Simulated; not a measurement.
# B_O (−1) in a 72-atom cell of SiO2 (P3_121)

Aim: the structure, spin and electronic states of B_O in SiO2 (P3_121) with charge −1. The model is a cell of 72 host atoms with 1 O taken out and 1 B put in.

Main program and level: unnamed code; plane-wave PAW DFT, r2SCAN; relaxation and single points of a defect supercell at fixed charge in a uniform background.

### 1. Starting point

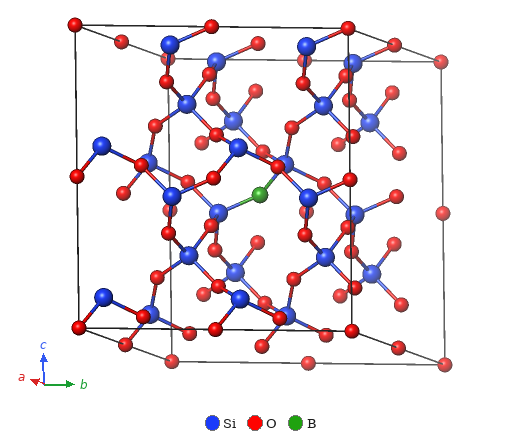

Start, viewed slightly off an axis; silicon blue, oxygen red, boron green. Bonds to atoms that aren't drawn are left out. Some periodic images of atoms are drawn too.

The cell holds 72 atoms: 24 Si, 47 O and 1 B. Cell: a = 9.842 Å, b = 9.842 Å, c = 10.833 Å, α = 90.0°, β = 90.0°, γ = 120.0°. It derives from SiO2 (space group P3_121). Nearest the centre at fractional (0.293, 0.428, 0.559): B14 at 0.00 Å, Si10 at 1.61 Å, Si30 at 1.62 Å, O16 at 2.62 Å, O34 at 2.62 Å, O9 at 2.62 Å, O35 at 2.64 Å, O4 at 2.65 Å. The cell carries charge −1.

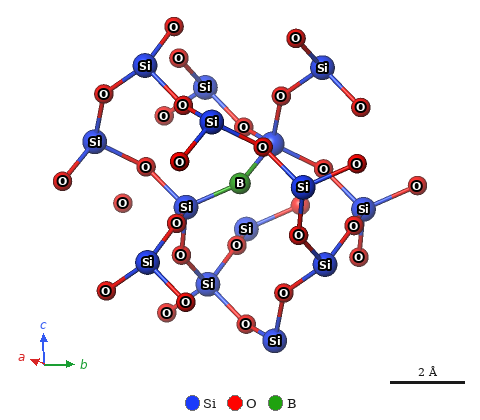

The atoms within 5 Å of the centre. Bonds to atoms that aren't drawn are left out.

The host's dielectric constants go in as inputs: (2.49, 2.49, 2.52) for the electrons alone, (4.64, 4.64, 4.86) with the ions, computed on the host (DFPT, PBEsol, on the r2SCAN cell), and a cell off the functional's own equilibrium shifts the ionic part.

The cell's shortest repeat is 9.8 Å.

### 2. Relaxing the atoms, r2SCAN

Each atom starts 0.05 Å or so off its site in a random direction. Forces are taken at one point at (¼, ¼, ¼). The cell holds 1 electron more than the neutral one, with a uniform background that keeps it neutral on the whole.

Contents of qm1.relax/input.yaml:

```yaml
crystal:
  lattice:
    - [9.84220413, 0.0, 0.0]
    - [-4.92110207, 8.52359881, 0.0]
    - [0.0, 0.0, 10.83306953]
  atoms:
    - { symbol: Si, position: [0.26551436, 0.26551436, 0.0] }
    - { symbol: Si, position: [0.0, 0.23448564, 0.33333333] }
    - { symbol: Si, position: [0.23448564, 0.0, 0.16666667] }
    - { symbol: O, position: [0.13451903, 0.2066065, 0.39229212] }
    - { symbol: O, position: [0.2933935, 0.42791253, 0.05895878] }
    - { symbol: O, position: [0.07208747, 0.36548097, 0.22562545] }
    - { symbol: O, position: [0.2066065, 0.13451903, 0.10770788] }
    - { symbol: O, position: [0.36548097, 0.07208747, 0.27437455] }
    - { symbol: O, position: [0.42791253, 0.2933935, 0.44104122] }
    - { symbol: Si, position: [0.26551436, 0.26551436, 0.5] }
    - { symbol: Si, position: [0.0, 0.23448564, 0.83333333] }
    - { symbol: Si, position: [0.23448564, 0.0, 0.66666667] }
    - { symbol: O, position: [0.13451903, 0.2066065, 0.89229212] }
    - { symbol: B, position: [0.2933935, 0.42791253, 0.55895878] }
    - { symbol: O, position: [0.07208747, 0.36548097, 0.72562545] }
    - { symbol: O, position: [0.2066065, 0.13451903, 0.60770788] }
    - { symbol: O, position: [0.36548097, 0.07208747, 0.77437455] }
    - { symbol: O, position: [0.42791253, 0.2933935, 0.94104122] }
    - { symbol: Si, position: [0.26551436, 0.76551436, 0.0] }
    - { symbol: Si, position: [0.0, 0.73448564, 0.33333333] }
    - { symbol: Si, position: [0.23448564, 0.5, 0.16666667] }
    - { symbol: O, position: [0.13451903, 0.7066065, 0.39229212] }
    - { symbol: O, position: [0.2933935, 0.92791253, 0.05895878] }
    - { symbol: O, position: [0.07208747, 0.86548097, 0.22562545] }
    - { symbol: O, position: [0.2066065, 0.63451903, 0.10770788] }
    - { symbol: O, position: [0.36548097, 0.57208747, 0.27437455] }
    - { symbol: O, position: [0.42791253, 0.7933935, 0.44104122] }
    - { symbol: Si, position: [0.26551436, 0.76551436, 0.5] }
    - { symbol: Si, position: [0.0, 0.73448564, 0.83333333] }
    - { symbol: Si, position: [0.23448564, 0.5, 0.66666667] }
    - { symbol: O, position: [0.13451903, 0.7066065, 0.89229212] }
    - { symbol: O, position: [0.2933935, 0.92791253, 0.55895878] }
    - { symbol: O, position: [0.07208747, 0.86548097, 0.72562545] }
    - { symbol: O, position: [0.2066065, 0.63451903, 0.60770788] }
    - { symbol: O, position: [0.36548097, 0.57208747, 0.77437455] }
    - { symbol: O, position: [0.42791253, 0.7933935, 0.94104122] }
    - { symbol: Si, position: [0.76551436, 0.26551436, 0.0] }
    - { symbol: Si, position: [0.5, 0.23448564, 0.33333333] }
    - { symbol: Si, position: [0.73448564, 0.0, 0.16666667] }
    - { symbol: O, position: [0.63451903, 0.2066065, 0.39229212] }
    - { symbol: O, position: [0.7933935, 0.42791253, 0.05895878] }
    - { symbol: O, position: [0.57208747, 0.36548097, 0.22562545] }
    - { symbol: O, position: [0.7066065, 0.13451903, 0.10770788] }
    - { symbol: O, position: [0.86548097, 0.07208747, 0.27437455] }
    - { symbol: O, position: [0.92791253, 0.2933935, 0.44104122] }
    - { symbol: Si, position: [0.76551436, 0.26551436, 0.5] }
    - { symbol: Si, position: [0.5, 0.23448564, 0.83333333] }
    - { symbol: Si, position: [0.73448564, 0.0, 0.66666667] }
    - { symbol: O, position: [0.63451903, 0.2066065, 0.89229212] }
    - { symbol: O, position: [0.7933935, 0.42791253, 0.55895878] }
    - { symbol: O, position: [0.57208747, 0.36548097, 0.72562545] }
    - { symbol: O, position: [0.7066065, 0.13451903, 0.60770788] }
    - { symbol: O, position: [0.86548097, 0.07208747, 0.77437455] }
    - { symbol: O, position: [0.92791253, 0.2933935, 0.94104122] }
    - { symbol: Si, position: [0.76551436, 0.76551436, 0.0] }
    - { symbol: Si, position: [0.5, 0.73448564, 0.33333333] }
    - { symbol: Si, position: [0.73448564, 0.5, 0.16666667] }
    - { symbol: O, position: [0.63451903, 0.7066065, 0.39229212] }
    - { symbol: O, position: [0.7933935, 0.92791253, 0.05895878] }
    - { symbol: O, position: [0.57208747, 0.86548097, 0.22562545] }
    - { symbol: O, position: [0.7066065, 0.63451903, 0.10770788] }
    - { symbol: O, position: [0.86548097, 0.57208747, 0.27437455] }
    - { symbol: O, position: [0.92791253, 0.7933935, 0.44104122] }
    - { symbol: Si, position: [0.76551436, 0.76551436, 0.5] }
    - { symbol: Si, position: [0.5, 0.73448564, 0.83333333] }
    - { symbol: Si, position: [0.73448564, 0.5, 0.66666667] }
    - { symbol: O, position: [0.63451903, 0.7066065, 0.89229212] }
    - { symbol: O, position: [0.7933935, 0.92791253, 0.55895878] }
    - { symbol: O, position: [0.57208747, 0.86548097, 0.72562545] }
    - { symbol: O, position: [0.7066065, 0.63451903, 0.60770788] }
    - { symbol: O, position: [0.86548097, 0.57208747, 0.77437455] }
    - { symbol: O, position: [0.92791253, 0.7933935, 0.94104122] }
  host:
    repeats: [2, 2, 2]
    atoms:
      - { symbol: Si, position: [0.53102872, 0.53102872, 0.0] }
      - { symbol: Si, position: [0.0, 0.46897128, 0.66666667] }
      # ... 7 more atoms of the perfect host
total_charge: -1
basis:
  ecutwfc: 500
  xc_grid: 2
hamiltonian:
  xc: r2scan
  pseudopotentials: { kind: paw, paw: { folder: soft_1 } }
kpoints:
  mp_grid: { grid: [1, 1, 1], shift: [0.25, 0.25, 0.25] }
scf:
  occupations: { method: fixed }
  max_iter: 100
output:
  forces: true
  charged_corrections:
    epsilon: [2.49, 2.49, 2.52]
    static_epsilon: [4.64, 4.64, 4.86]
    defect_position: [0.293394, 0.427913, 0.558959]
relax:
  f_tol: 0.02
  max_steps: 80
  random_displacement: { amplitude: 0.05, seed: 6920 }
checkpoint:
  write: "../qm1.relax.run"
  compress: false
  write_wavefunctions: true
  write_every: 100000
```

Launch:

```sh
$ dft run input.yaml --threads 4 --pin off --max-ram 15073MiB --backend cpu --events-out ev --progress --plain --runs-dir out
```

Numbers of over 12 decimals in the logs are rounded to 6 here.

The program printed:

```text
[... repeated set-up lines and file paths are left out, and long positions are rounded to six places ...]
Engine: dft, aarch64-unknown-linux-gnu
Pseudopotentials: kind: paw
Pseudopotential: Si, paw, valence charge 4, recommended cutoff 500 eV (meta_gga), soft_1/Si.paw
Pseudopotential: O, paw, valence charge 6, recommended cutoff 500 eV (meta_gga), soft_1/O.paw
Pseudopotential: B, paw, valence charge 3, recommended cutoff 500 eV (meta_gga), soft_1/B.paw
Functional definition: r2SCAN
  parameter k0 = 0.174
  parameter k1 = 0.065
  parameter a1 = 4.9479
  exchange = r2scan_x(k0 = k0, k1 = k1, a1 = a1)
  correlation = r2scan_c
Crystal: 72 atoms, lattice volume = 908.797 Å³
Basis set: ecut = 500 eV, 23025 PW (Γ), exchange–correlation on 144×144×160 points (8 copies of the dense FFT grid, shifted against one another)
Bands: 263, of which v1, the nominal top of the filled ones, is band 191 counted from 1 (190 counted from 0)
Symmetry: 1 space group operations
k-points: 1
Non-local potential: Si, projectors of the file, l = 0: 2, l = 1: 2, l = 2: 1
Non-local potential: O, projectors of the file, l = 0: 2, l = 1: 2, l = 2: 1
Non-local potential: B, projectors of the file, l = 0: 2, l = 1: 2, l = 2: 1
PAW form: soft (Blöchl's): semilocal exchange-correlation on the pseudo side does not see the compensation charge
PAW frozen core: Si, regenerated for the run's functional (the file was generated under x = pbe(κ = 0.804, μ = 0.219515), c = pbe(β = 0.066725))
PAW frozen core: O, regenerated for the run's functional (the file was generated under x = pbe(κ = 0.804, μ = 0.219515), c = pbe(β = 0.066725))
PAW frozen core: B, regenerated for the run's functional (the file was generated under x = pbe(κ = 0.804, μ = 0.219515), c = pbe(β = 0.066725))
PAW one-centre angular grid: Si, 302 points (default); XC on 160 Gauss nodes
PAW one-centre angular grid: O, 302 points (default); XC on 160 Gauss nodes
PAW one-centre angular grid: B, 302 points (default); XC on 223 of its mesh's 2233 points in the sphere
Initial density: superposition of atomic densities (chi_scale 0.1, normalization cell, long waves kept (reshape's long-wave potential 0.43 eV rms))
Initial wavefunctions: pseudopotential atomic-orbital guess
Functional: x = r2scan, c = r2scan; τ floored in thin density (d = 2e-4 eV/Å³)
SCF iter   1: F=—  HF=-42322.589665 eV  |F-HF|=—  |Δ(HF+E_count)|=         —  Δρ=1.26e-1  dr2=1.46e2  dr2_τ=1.59e1  ethr=3.10e-3  ⟨swp⟩=5.0  Hψ=932  notcnv=0  defer=67
preconditioner: auto → Resta (q_TF=auto, 2.361 Å⁻¹)  ε∞=2.6  [insulator: Δε(μ)=0.024 eV  Ē_g=18.956 eV  n_scr=212 (ndim 8)  ℏωp=24.1 eV  f_vac=0.002  ε∞_Penn≈2.6]
SCF iter   2: F=—  HF=-42288.705073 eV  |F-HF|=—  |Δ(HF+E_count)|=    3.39e1  Δρ=4.56e-2  dr2=1.33e1  dr2_τ=2.47e0  ethr=3.10e-3  ⟨swp⟩=4.0  Hψ=622  notcnv=0  defer=70
SCF iter   3: F=—  HF=-42290.482945 eV  |F-HF|=—  |Δ(HF+E_count)|=    1.78e0  Δρ=2.26e-2  dr2=3.21e0  dr2_τ=1.67e-1  ethr=3.10e-3  ⟨swp⟩=3.0  Hψ=374  notcnv=0  defer=70
SCF iter   4: F=—  HF=-42290.894110 eV  |F-HF|=—  |Δ(HF+E_count)|=   4.11e-1  Δρ=1.75e-2  dr2=2.49e0  dr2_τ=5.65e-2  ethr=8.41e-4  ⟨swp⟩=3.0  Hψ=372  notcnv=0  defer=70
SCF iter   5: F=—  HF=-42290.791529 eV  |F-HF|=—  |Δ(HF+E_count)|=   1.03e-1  Δρ=6.65e-3  dr2=3.81e-1  dr2_τ=9.12e-3  ethr=6.51e-4  ⟨swp⟩=3.0  Hψ=274  notcnv=0  defer=70
SCF iter   6: F=—  HF=-42290.796852 eV  |F-HF|=—  |Δ(HF+E_count)|=   5.32e-3  Δρ=5.95e-3  dr2=2.97e-1  dr2_τ=5.36e-3  ethr=9.98e-5  ⟨swp⟩=3.0  Hψ=201  notcnv=0  defer=70
SCF iter   7: F=—  HF=-42290.802200 eV  |F-HF|=—  |Δ(HF+E_count)|=   5.35e-3  Δρ=4.99e-3  dr2=2.12e-1  dr2_τ=1.56e-3  ethr=7.77e-5  ⟨swp⟩=2.0  Hψ=198  notcnv=0  defer=70
SCF iter   8: F=—  HF=-42290.805923 eV  |F-HF|=—  |Δ(HF+E_count)|=   3.72e-3  Δρ=4.89e-3  dr2=2.07e-1  dr2_τ=2.60e-3  ethr=5.54e-5  ⟨swp⟩=2.0  Hψ=198  notcnv=0  defer=70
SCF iter   9: F=—  HF=-42290.810189 eV  |F-HF|=—  |Δ(HF+E_count)|=   4.27e-3  Δρ=6.31e-3  dr2=3.43e-1  dr2_τ=1.92e-3  ethr=5.42e-5  ⟨swp⟩=2.0  Hψ=197  notcnv=0  defer=70
SCF iter  10: F=—  HF=-42290.803497 eV  |F-HF|=—  |Δ(HF+E_count)|=   6.69e-3  Δρ=2.17e-3  dr2=4.09e-2  dr2_τ=8.28e-4  ethr=5.42e-5  ⟨swp⟩=2.0  Hψ=198  notcnv=0  defer=67
SCF iter  11: F=—  HF=-42290.805926 eV  |F-HF|=—  |Δ(HF+E_count)|=   2.43e-3  Δρ=4.60e-3  dr2=1.81e-1  dr2_τ=1.54e-3  ethr=1.07e-5  ⟨swp⟩=2.0  Hψ=197  notcnv=0  defer=70  recentre
SCF iter  12: F=—  HF=-42290.803680 eV  |F-HF|=—  |Δ(HF+E_count)|=   2.25e-3  Δρ=2.06e-3  dr2=3.78e-2  dr2_τ=3.60e-4  ethr=1.07e-5  ⟨swp⟩=2.0  Hψ=199  notcnv=0  defer=70
SCF iter  13: F=—  HF=-42290.803084 eV  |F-HF|=—  |Δ(HF+E_count)|=   5.96e-4  Δρ=7.01e-4  dr2=4.21e-3  dr2_τ=3.80e-5  ethr=9.88e-6  ⟨swp⟩=2.0  Hψ=198  notcnv=0  defer=70
SCF iter  14: F=—  HF=-42290.803790 eV  |F-HF|=—  |Δ(HF+E_count)|=   7.06e-4  Δρ=1.16e-4  dr2=1.16e-4  dr2_τ=1.87e-6  ethr=1.10e-6  ⟨swp⟩=2.0  Hψ=264  notcnv=0  defer=67
SCF iter  15: F=-42290.803777 eV  HF=-42290.803779 eV  |F-HF|=1.59e-6  |Δ(HF+E_count)|=   1.13e-5  Δρ=3.00e-5  dr2=7.95e-6  dr2_τ=1.42e-7  ethr=2.62e-9  ⟨swp⟩=4.0  Hψ=946  notcnv=0
SCF 1 converged in 15 iterations: F = -42290.803777 eV  dr2 = 7.95e-6
[...]
relax step   9: F+E_penalty+E_count = -42297.49619595 eV  Δ(F+E_penalty+E_count) = -2.309e-2 eV  max|allowed force component| = 6.098e-1 eV/Å  Δτ_max = 0.1063 Å  (6 SCF iters, dr2 threshold 1.00e-4 eV, accepted)
relax step  10: F+E_penalty+E_count = -42297.55275703 eV  Δ(F+E_penalty+E_count) = -5.656e-2 eV  max|allowed force component| = 5.608e-1 eV/Å  Δτ_max = 0.0937 Å  (6 SCF iters, dr2 threshold 1.00e-4 eV, accepted)
relax step  11: F+E_penalty+E_count = -42297.58674151 eV  Δ(F+E_penalty+E_count) = -3.398e-2 eV  max|allowed force component| = 9.139e-2 eV/Å  Δτ_max = 0.0750 Å  (6 SCF iters, dr2 threshold 1.00e-4 eV, accepted)
relax step  12: F+E_penalty+E_count = -42297.58826458 eV  Δ(F+E_penalty+E_count) = -1.523e-3 eV  max|allowed force component| = 1.241e-1 eV/Å  Δτ_max = 0.0267 Å  (7 SCF iters, dr2 threshold 5.22e-7 eV, accepted)
relax step  13: F+E_penalty+E_count = -42297.58990573 eV  Δ(F+E_penalty+E_count) = -1.641e-3 eV  max|allowed force component| = 2.892e-2 eV/Å  Δτ_max = 0.0254 Å  (6 SCF iters, dr2 threshold 9.62e-7 eV, accepted)
[...]
relax step  14: F+E_penalty+E_count = -42297.59014222 eV  Δ(F+E_penalty+E_count) = -2.365e-4 eV  max|allowed force component| = 1.471e-2 eV/Å  Δτ_max = 0.0084 Å  (7 SCF iters, accepted)
NSCF: frozen V_eff on 1 k-points
the band table was solved once a step of the walk had ended and its energy, with any forces and stress, was formed, with the checks that follow a solve (1456 applications of the Hamiltonian). They found nothing against the state; [...]
iter 1 solved again at ethr=3.34e-12 eV; its pass at ethr=3.10e-3 eV (dr2=1.27e-8 eV) is discarded
SCF iter   1: F=—  HF=-42297.590142 eV  |F-HF|=—  |Δ(HF+E_count)|=         —  Δρ=1.33e-6  dr2=1.26e-8  dr2_τ=1.24e-9  ethr=3.34e-12  ⟨swp⟩=2.0  Hψ=923  notcnv=0
SCF iter   2: F=-42297.590142 eV  HF=-42297.590142 eV  |F-HF|=4.37e-11  |Δ(HF+E_count)|=   1.75e-9  Δρ=4.83e-7  dr2=2.02e-9  dr2_τ=1.80e-10  ethr=3.31e-12  ⟨swp⟩=4.0  Hψ=606  notcnv=0
SCF 15 converged in 2 iterations: F = -42297.590142 eV  dr2 = 2.02e-9
NSCF: frozen V_eff on 1 k-points
the band table was solved once a step of the walk had ended and its energy, with any forces and stress, was formed, with the checks that follow a solve (920 applications of the Hamiltonian). They found nothing against the state; [...]
SCF converged after 2 iterations
Free energy (F): -42297.590142 eV
Harris-Foulkes:  -42297.590142 eV  (|F-HF|=4.37e-11)
Internal energy: -42297.590142 eV  (E = F + TS)
E sigma→0 (E₀):  -42297.590142 eV
Fermi energy:    4.753799 eV
--- Per-component energies (eV) ---
  E_band       = -1865.371770
  E_kinetic    = 9282.945109
  E_local      = -23113.046004  (includes V_loc(G=0)·N_el)
  E_nonlocal   = 2950.753881
  E_hartree    = 8513.604484
  E_xc         = -4689.277326
  E_vxc        = -6170.994451  (∫ρ·V_xc dr)
  E_paw        = -20318.136186  (= ΣΔE_a)
  E_vpaw       = -2226.421158  (= ΣTr[D̂ρ^β])
  E_aug_tail   = 0.013298  (compensation charges beyond the density's cutoff)
  E_vtau       = 384.168462  (kinetic-family band-sum trace: ∫τ·v_τ [+ j·A + Jᵃ·Aᵃ] dr)
  E_ewald      = -14921.093328
  E_core_change = -3.354069  (= ΣΔE_core)
  E_smearing   = -0.000000  (= −TS)
  E_closure    = 0.000000  (closes the sum)
  E_deformation_potential = -11.891312  (in the stress; not in F)
  Σ components = -42297.590142   (vs F -42297.590142, Δ=0.00e0)
--- Forces (eV/Å), atoms counted from 1 ---
  atom   1  Si     0.00048702    -0.00109314    -0.00055786
  atom   2  Si     0.00180363    -0.00325600    -0.00221242
  [... 1 atom left out ...]
  atom   4  O     -0.00191399    -0.00358873    -0.00080917
  [... 4 atoms left out ...]
  atom   9  O     -0.00187841    -0.00042869     0.00225989
  atom  10  Si    -0.00287069    -0.00385768    -0.00205541
  [... 3 atoms left out ...]
  atom  14  B     -0.00438510     0.01470895     0.00448064
  atom  15  O      0.00177169     0.00167739     0.00073119
  atom  16  O      0.00038107     0.00465624    -0.00230190
  [... 9 atoms left out ...]
  atom  26  O      0.00275348     0.00350314    -0.00232274
  [... 3 atoms left out ...]
  atom  30  Si     0.00356124     0.00040675    -0.00294058
  [... 3 atoms left out ...]
  atom  34  O      0.00074473    -0.00107956    -0.00152255
  atom  35  O      0.00250482    -0.00024390    -0.00115236
  [... 37 atoms left out ...]
  max |Σ_I F_I| component: 1.31e-3 eV/Å
--- Charged-cell corrections in eV (Makov–Payne, q = -1.000 e, ε = [4.640, 4.640, 4.860]) ---
  F (periodic)     = -42297.590142  (uncorrected; the corrections below are reported, never added to it)
  E_corr1          = +0.447975  (monopole, q²α_M/2ε̄L, of the cell on which ε is isotropic)
  F Makov-Payne    = -42297.142168  (F + E_corr1; no measured alignment; for a localised charge, not one spread in a band: unchecked)
  no potential alignment in this run, which stands beside a crystal: run the host's input off dft write-host-input, and read the two finished runs by dft place-levels (neither reads a slab, a wire or a sheet, whose cell leaves a vacuum)
--- Band table (eV) ---
  k-point 0: bands = ["-18.1982", "-18.1009", "-18.0082", "-17.9455", [... 255 left out ...] "14.8868", "14.9564", "15.0055", "15.0498"]
--- Relaxed structure (14 steps of the walk, 14 accepted, 0 SCFs on fresh bases) ---
  F+E_penalty+E_count = -42297.59014222 eV   max|allowed force component| = 1.471e-2 eV/Å
  atoms:
    - { symbol: Si, position: [0.269980, 0.266890, -0.001441] }
    - { symbol: Si, position: [-0.001098, 0.225025, 0.328895] }
    [... 1 atom left out ...]
    - { symbol: O, position: [0.141195, 0.204233, 0.382429] }
    [... 4 atoms left out ...]
    - { symbol: O, position: [0.432316, 0.269047, 0.445372] }
    - { symbol: Si, position: [0.280110, 0.281250, 0.488539] }
    [... 3 atoms left out ...]
    - { symbol: B, position: [0.337847, 0.502161, 0.511016] }
    - { symbol: O, position: [0.079673, 0.385113, 0.729536] }
    - { symbol: O, position: [0.213405, 0.164242, 0.610807] }
    [... 9 atoms left out ...]
    - { symbol: O, position: [0.339721, 0.567281, 0.271605] }
    [... 3 atoms left out ...]
    - { symbol: Si, position: [0.236776, 0.528000, 0.661598] }
    [... 3 atoms left out ...]
    - { symbol: O, position: [0.196822, 0.666829, 0.625585] }
    - { symbol: O, position: [0.369722, 0.585595, 0.771244] }
    [... 37 atoms left out ...]
```

The job ended after 4.4 min (4 threads of Arm Neoverse V1, shared host; peak memory 2.1 GiB).

Step by step:

```tsv
step	energy less that of the first step (eV)	largest force component (eV/Å)
1	0.0000	8.1278
2	-3.7832	4.4926
3	-5.8910	1.7164
4	-6.3476	0.5650
5	-6.4466	0.3849
6	-6.5513	0.4992
7	-6.6240	0.4840
8	-6.6693	0.5389
9	-6.6924	0.6098
10	-6.7490	0.5608
11	-6.7830	0.0914
12	-6.7845	0.1241
13	-6.7861	0.0289
14	-6.7864	0.0147
```

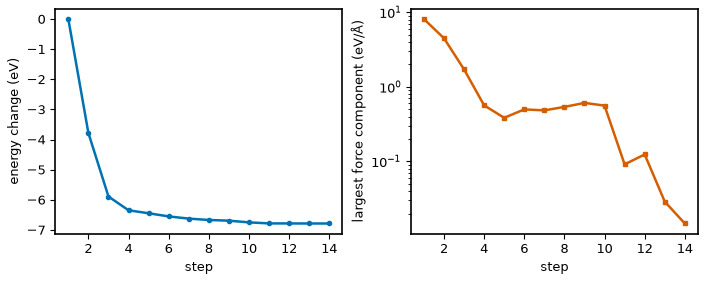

Energy and largest force along the relaxation.

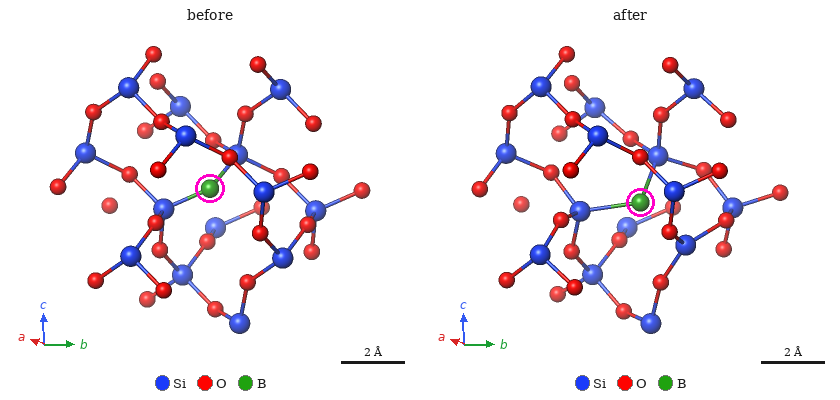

Before and after: the atoms that start within 5 Å of the centre. B14, which moves most, is ringed if it is among them. Bonds to atoms that aren't drawn are left out.

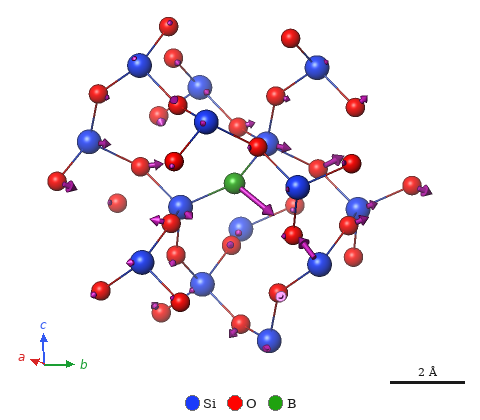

Displacements in the relaxation from the typed sites near the centre, exaggerated, the mean shift taken out; the longest in the cell stands for 0.82 Å. Bonds to atoms that aren't drawn are left out.

The atoms that moved most (Å, from the sites as typed, ahead of the random displacement, the mean shift of all atoms taken out):

```tsv
atom	dx	dy	dz	length
B14	0.065	0.634	-0.521	0.824
Si56	-0.141	-0.338	0.403	0.545
O34	-0.262	0.277	0.192	0.427
Si39	-0.074	-0.256	0.199	0.333
O60	-0.035	-0.216	0.250	0.332
O32	-0.232	0.177	-0.085	0.304
O59	0.000	-0.194	0.199	0.278
Si30	-0.122	0.240	-0.057	0.275
```

The largest force component ends at 0.0147 eV/Å, within the tolerance of 0.02 eV/Å. The energy fell by 6.79 eV, counted from the randomly displaced start.

Neighbours of B14 at the end:

```tsv
atom	distance (Å)
Si10	1.968
Si30	1.992
Si56	2.259
O26	2.669
O27	2.844
O58	2.886
O34	2.888
O35	2.909
O4	2.934
O9	2.961
```

[end of part 1 of 2]

[Logs are printed without paths, hosts, clocks, repeated set-up lines and the standing remarks that a program may print on its own settings, such as how far it seeks lower states.]

[Hosts, paths, dates, database ids (printed as entryN), source tags and the programs' standing remarks are cut or masked in the printed files.]

[A defect's name tells the site on which it was built; relaxed atoms can leave that site.]

[For some hosts the program warned that the k-mesh of the response run may be too coarse for force constants and the static dielectric constant; such warnings are not shown here.]
